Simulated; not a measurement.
## Ga₂P: single-point calculation

The run: single-point calculation of Ga₂P (12 atoms in the cell). Method and program: DFT PBE, scalar-relativistic, plane waves, PAW, no spin polarisation.

The structure was made by a generator, so it may or may not be a known phase.

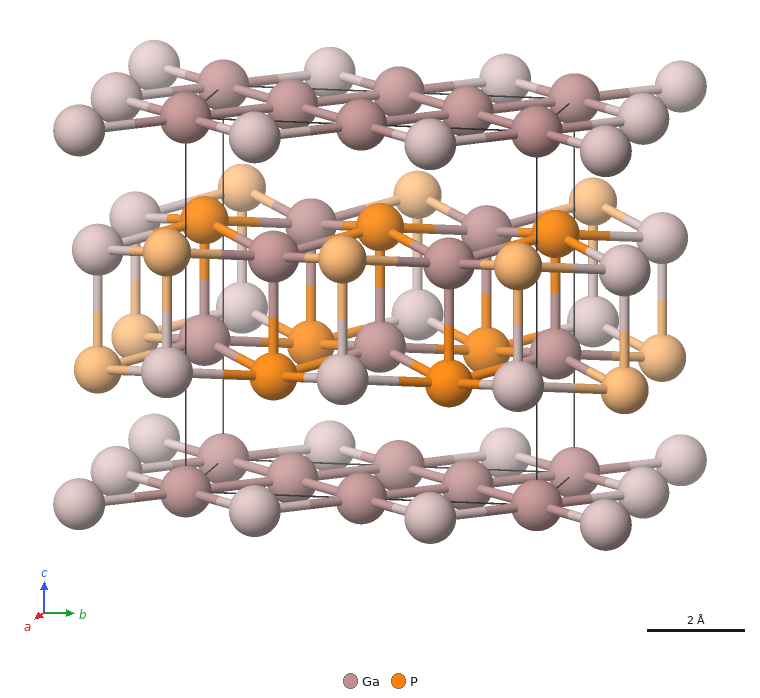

Fig. 1: The input geometry (ball-and-stick view of the cell of the calculation, seen slightly off an axis; neighbours outside the cell are drawn fainter). Near neighbours in the crystal (not all of them lie inside the picture): Ga has 4 Ga at 2.63 Å; Ga has 5 P at 2.52 to 2.65 Å; P has 5 Ga at 2.52 to 2.65 Å.

### The input
```yaml
crystal:
  lattice:
    - [0.0, -3.7150013646, 0.0]
    - [-7.4300027293, 0.0, 0.0]
    - [0.0, 0.0, -7.8684087281]
  atoms:
    - { symbol: Ga, position: [0.5, 0.75, 0.0] }
    - { symbol: Ga, position: [0.5, 0.25, 0.0] }
    - { symbol: Ga, position: [1.0, 1.0, 0.0] }
    - { symbol: Ga, position: [1.0, 0.5, 0.0] }
    - { symbol: Ga, position: [1.0, 0.75, 0.6376959151] }
    - { symbol: Ga, position: [1.0, 0.25, 0.6376959151] }
    - { symbol: Ga, position: [0.5, 0.5, 0.3623040849] }
    - { symbol: Ga, position: [0.5, 0.0, 0.3623040849] }
    - { symbol: P, position: [0.0, 0.75, 0.3172222295] }
    - { symbol: P, position: [0.0, 0.25, 0.3172222295] }
    - { symbol: P, position: [0.5, 0.5, 0.6827777705] }
    - { symbol: P, position: [0.5, 0.0, 0.6827777705] }
basis:
  ecutwfc: 420
kpoints:
  mp_grid: { grid: [6, 4, 4] }
hamiltonian:
  xc: pbe
scf:
  occupations: { method: gaussian, width: 0.2 }
  lower_state_search: "off"
output:
  forces: true
  stress: true
  eigenvalues: true
```

Launch command:
```bash
dft run input.yaml --threads 1 --pin off --max-ram 2560MiB --backend cpu --events-out ev --progress --plain --runs-dir out
```

### The program's output
```
Engine: dft, aarch64-unknown-linux-gnu
Pseudopotentials: kind: paw
Pseudopotential: Ga, paw, valence charge 13, recommended cutoff 420 eV (normal), Ga.paw
Pseudopotential: P, paw, valence charge 5, recommended cutoff 420 eV (normal), P.paw
Functional definition: PBE
  parameter kappa = 0.804
  parameter beta = 0.06672455060314922
  exchange = pbe_x(kappa = kappa, mu = beta*pi^2/3)
  correlation = pbe_c(beta = beta)
Crystal: 12 atoms, lattice volume = 217.188 Å³
Basis set: ecut = 420 eV, 4247 PW (Γ), exchange–correlation on 50×100×108 points (8 copies of the dense FFT grid, shifted against one another)
Bands: 75, of which v1, the nominal top of the filled ones, is band 62 counted from 1 (61 counted from 0)
Symmetry: 16 space group operations
Space group: P4/nmm (ITA 129), of the structure as read, at distance tolerance 6.0e-5 Å
k-points: 36 of 96
Non-local potential: Ga, projectors of the file, l = 0: 2, l = 1: 2, l = 2: 3, l = 3: 1
Non-local potential: P, projectors of the file, l = 0: 2, l = 1: 2, l = 2: 2
PAW form: soft (Blöchl's): semilocal exchange-correlation on the pseudo side does not see the compensation charge
PAW one-centre angular grid: Ga, 590 points (default); XC on 64 Gauss nodes
PAW one-centre angular grid: P, 110 points (default); XC on 64 Gauss nodes
Initial density: superposition of atomic densities (neutral atoms: chi_scale 0, normalization atom), corrected by the library's trained network
Initial wavefunctions: pseudopotential atomic-orbital guess
Functional: x = pbe(κ = 0.804, μ = 0.2195149727645171), c = pbe(β = 0.06672455060314922)
SCF iter   1: F=—  HF=-33286.335529 eV  |F-HF|=—  |Δ(HF+E_count)|=         —  Δρ=3.87e-3  dr2=2.90e-1  ethr=1.77e-3  ⟨swp⟩=7.1  Hψ=10471  notcnv=0
preconditioner: auto → Kerker (q_TF=auto, 2.485 Å⁻¹)  [metal: Δε(μ)=0.065 eV  Ē_g=14.070 eV  σ=0.200 eV  W_gap=0.18  n_scr=60 (ndim 8)  ℏωp=28.1 eV  f_vac=0.000  D(μ)=3.44/eV (n_scr^D=14)]
SCF iter   2: F=—  HF=-33286.308560 eV  |F-HF|=—  |Δ(HF+E_count)|=   2.70e-2  Δρ=2.35e-3  dr2=1.26e-1  ethr=2.34e-4  ⟨swp⟩=1.1  Hψ=3141  notcnv=0  defer=3
SCF iter   3: F=—  HF=-33286.294608 eV  |F-HF|=—  |Δ(HF+E_count)|=   1.40e-2  Δρ=1.60e-3  dr2=9.10e-3  ethr=1.02e-4  ⟨swp⟩=2.7  Hψ=4641  notcnv=0  defer=3
SCF iter   4: F=—  HF=-33286.289208 eV  |F-HF|=—  |Δ(HF+E_count)|=   5.40e-3  Δρ=3.99e-4  dr2=8.08e-4  ethr=7.34e-6  ⟨swp⟩=2.0  Hψ=4764  notcnv=0  defer=3
SCF iter   5: F=—  HF=-33286.289168 eV  |F-HF|=—  |Δ(HF+E_count)|=   3.95e-5  Δρ=1.97e-4  dr2=1.05e-4  ethr=6.52e-7  ⟨swp⟩=2.0  Hψ=4415  notcnv=0  defer=3
SCF iter   6: F=—  HF=-33286.289217 eV  |F-HF|=—  |Δ(HF+E_count)|=   4.88e-5  Δρ=1.80e-4  dr2=5.15e-5  ethr=8.44e-8  ⟨swp⟩=2.0  Hψ=4579  notcnv=0  defer=3
SCF iter   7: F=—  HF=-33286.289084 eV  |F-HF|=—  |Δ(HF+E_count)|=   1.33e-4  Δρ=3.70e-5  dr2=5.02e-6  ethr=4.15e-8  ⟨swp⟩=2.0  Hψ=4715  notcnv=0  defer=9
SCF iter   8: F=—  HF=-33286.289086 eV  |F-HF|=—  |Δ(HF+E_count)|=   1.90e-6  Δρ=1.65e-5  dr2=3.38e-7  ethr=4.05e-9  ⟨swp⟩=2.0  Hψ=4766  notcnv=0  defer=10
SCF iter   9: F=-33286.289086 eV  HF=-33286.289086 eV  |F-HF|=2.60e-8  |Δ(HF+E_count)|=   2.58e-8  Δρ=3.61e-6  dr2=2.45e-8  ethr=8.06e-11  ⟨swp⟩=10.8  Hψ=12708  notcnv=0
SCF 1 converged in 9 iterations: F = -33286.289086 eV  dr2 = 2.45e-8
  greatest PAW one-centre occupation: 0.995 electrons in one spin orbital (limit 2), on the Ga atom at site 7 (counted from 0), in its partial waves of l = 2
```

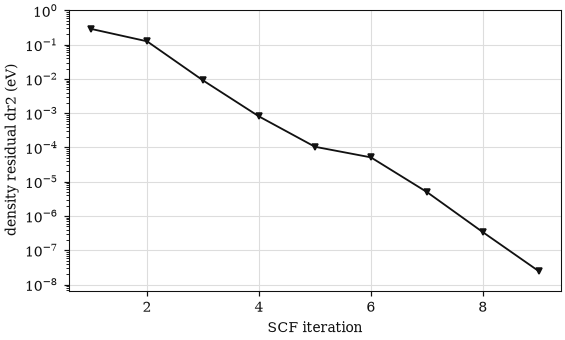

Fig. 2: Convergence of the self-consistent field: density residual dr2 against the SCF iteration. The residual falls at every step.

```
SCF converged after 9 iterations
Free energy (F): -33286.289086 eV
Harris-Foulkes:  -33286.289086 eV  (|F-HF|=2.60e-8)
Internal energy: -33286.222923 eV  (E = F + TS)
E sigma→0 (E₀):  -33286.256005 eV
Entropy (-TS):   -0.066163 eV (-5.514 meV/atom)
Fermi energy:    9.378164 eV
--- Per-component energies (eV) ---
  E_band       = -251.042793
  E_kinetic    = 1194.839977
  E_local      = -15644.654103  (includes V_loc(G=0)·N_el)
  E_nonlocal   = 3519.015591
  E_hartree    = 7336.540364
  E_xc         = -798.702258
  E_vxc        = -705.731065  (∫ρ·V_xc dr)
  E_paw        = -18168.762004  (= ΣΔE_a)
  E_vpaw       = -3287.610899  (= ΣTr[D̂ρ^β])
  E_aug_tail   = -0.000908  (compensation charges beyond the density's cutoff)
  E_ewald      = -10724.499583
  E_smearing   = -0.066163  (= −TS)
  E_closure    = -0.000000  (closes the sum)
  Σ components = -33286.289086   (vs F -33286.289086, Δ=0.00e0)
--- Forces (eV/Å), atoms counted from 1 ---
  atom   1  Ga     0.00000000     0.00000000    -0.02345207
  atom   2  Ga     0.00000000     0.00000000    -0.02345207
  atom   3  Ga     0.00000000    -0.00000000     0.02345207
  atom   4  Ga     0.00000000    -0.00000000     0.02345207
  atom   5  Ga     0.00000000     0.00000000     0.04939390
  atom   6  Ga     0.00000000     0.00000000     0.04939390
  atom   7  Ga     0.00000000    -0.00000000    -0.04939390
  atom   8  Ga     0.00000000    -0.00000000    -0.04939390
  atom   9  P      0.00000000     0.00000000    -0.01500801
  atom  10  P      0.00000000     0.00000000    -0.01500801
  atom  11  P      0.00000000    -0.00000000     0.01500801
  atom  12  P      0.00000000    -0.00000000     0.01500801
  max |Σ_I F_I| component: 9.65e-18 eV/Å
--- Stress (GPa, compression-positive) ---
       -0.643701       0.000000      -0.000000
        0.000000       0.339103       0.000000
       -0.000000       0.000000       0.621715
  P = ⅓ Tr σ = 0.1057 GPa (1.057 kbar)
--- Band table (eV; the first three rows and the last of 36) ---
  k-point 0: bands = ["-5.9608", "-5.8207", "-5.8004", "-5.6679", "-5.6667", "-5.6101", "-5.6101", "-5.5956", "-5.5956", "-5.5954", "-5.5904", "-5.5904", "-5.5640", "-5.5640", "-5.5404", "-5.5404", "-5.4858", "-5.4858", "-5.4812", "-5.4710", "-5.4710", "-5.4642", "-5.4630", "-5.4514", "-5.4451", "-5.4408", "-5.4408", "-5.4340", "-5.4326", "-5.4276", "-5.4233", "-5.4099", "-5.3976", "-5.3976", "-5.3935", "-5.3935", "-5.3876", "-5.3862", "-5.3251", "-5.1565", "-3.4089", "-1.5298", "-1.3514", "-1.3514", "-0.0835", "2.0008", "2.0008", "2.6557", "2.6557", "5.8089", "5.8845", "6.8490", "6.8522", "7.5859", "8.3291", "8.3291", "8.3364", "8.3409", "8.9848", "8.9848", "9.1372", "10.0506", "10.1283", "10.1290", "10.3038", "10.3038", "11.1130", "11.5204", "11.5204", "12.3899", "12.3899", "13.1664", "13.3154", "13.3154", "13.4202"]
  k-point 1: bands = ["-5.9607", "-5.8196", "-5.8005", "-5.6681", "-5.6669", "-5.6112", "-5.6112", "-5.5969", "-5.5958", "-5.5958", "-5.5923", "-5.5923", "-5.5628", "-5.5628", "-5.5388", "-5.5388", "-5.4834", "-5.4834", "-5.4763", "-5.4731", "-5.4731", "-5.4619", "-5.4607", "-5.4503", "-5.4451", "-5.4437", "-5.4407", "-5.4407", "-5.4349", "-5.4336", "-5.4121", "-5.4099", "-5.3984", "-5.3984", "-5.3925", "-5.3925", "-5.3889", "-5.3875", "-5.3251", "-5.1565", "-3.3181", "-1.9329", "-1.3273", "-1.3273", "0.5116", "1.5285", "1.5285", "3.4099", "3.4099", "4.5441", "6.3453", "6.9367", "6.9399", "7.2435", "7.2435", "8.0596", "8.0827", "8.0866", "9.0037", "9.0037", "9.3067", "10.0788", "10.4062", "10.4075", "11.3887", "11.3887", "11.7060", "11.7641", "11.7641", "12.0867", "12.0867", "12.6603", "13.1200", "13.1200", "13.7603"]
  k-point 2: bands = ["-5.9607", "-5.8184", "-5.8007", "-5.6684", "-5.6672", "-5.6124", "-5.6124", "-5.5985", "-5.5959", "-5.5959", "-5.5940", "-5.5940", "-5.5617", "-5.5617", "-5.5373", "-5.5373", "-5.4810", "-5.4810", "-5.4751", "-5.4751", "-5.4656", "-5.4593", "-5.4592", "-5.4580", "-5.4492", "-5.4452", "-5.4406", "-5.4406", "-5.4361", "-5.4347", "-5.4098", "-5.4073", "-5.3992", "-5.3992", "-5.3916", "-5.3916", "-5.3902", "-5.3888", "-5.3251", "-5.1565", "-3.1916", "-2.2655", "-1.3019", "-1.3019", "1.1215", "1.2729", "1.2729", "3.7089", "4.1061", "4.1061", "6.3295", "6.3295", "6.4224", "7.0591", "7.0625", "7.8288", "7.8323", "8.1600", "9.0233", "9.0233", "9.7965", "10.1089", "10.6613", "10.6629", "11.6653", "11.6653", "11.8867", "11.8867", "12.3187", "12.3187", "12.3929", "12.4000", "13.7647", "13.7648", "14.1277"]
  k-point 35: bands = ["-5.7556", "-5.7556", "-5.7556", "-5.7556", "-5.6891", "-5.6891", "-5.6891", "-5.6891", "-5.5344", "-5.5344", "-5.5344", "-5.5344", "-5.5237", "-5.5237", "-5.5237", "-5.5237", "-5.4800", "-5.4800", "-5.4800", "-5.4800", "-5.4719", "-5.4719", "-5.4719", "-5.4719", "-5.4552", "-5.4552", "-5.4552", "-5.4552", "-5.4334", "-5.4334", "-5.4334", "-5.4334", "-5.3880", "-5.3880", "-5.3880", "-5.3880", "-5.3829", "-5.3829", "-5.3829", "-5.3829", "-0.7818", "-0.7818", "-0.7818", "-0.7818", "1.9486", "1.9486", "1.9486", "1.9486", "4.5536", "4.5536", "4.5536", "4.5536", "6.2389", "6.2389", "6.2389", "6.2389", "6.5216", "6.5216", "6.5216", "6.5216", "8.1164", "8.1164", "8.1164", "8.1164", "10.2784", "10.2784", "10.2784", "10.2784", "12.3723", "12.3723", "12.3723", "12.3723", "15.2149", "15.2149", "15.2149"]
```

### Key numbers

| quantity | value |
| --- | --- |
| outcome | converged |
| space group (tolerance 0.01 Å) | P4/nmm (129) |
| electrons treated | 124 |
| free energy | −33286.2891 eV |
| Fermi energy | 9.378 eV |
| gap on the k-point mesh | none (metallic) |
| pressure | 0.11 GPa |
| largest force (length of the vector) | 0.049 eV/Å |
| hardware | 1 thread of Arm Neoverse V2, 24 GiB of memory available, shared host |
| wall time | 33 s |
| peak memory | 0.68 GiB |
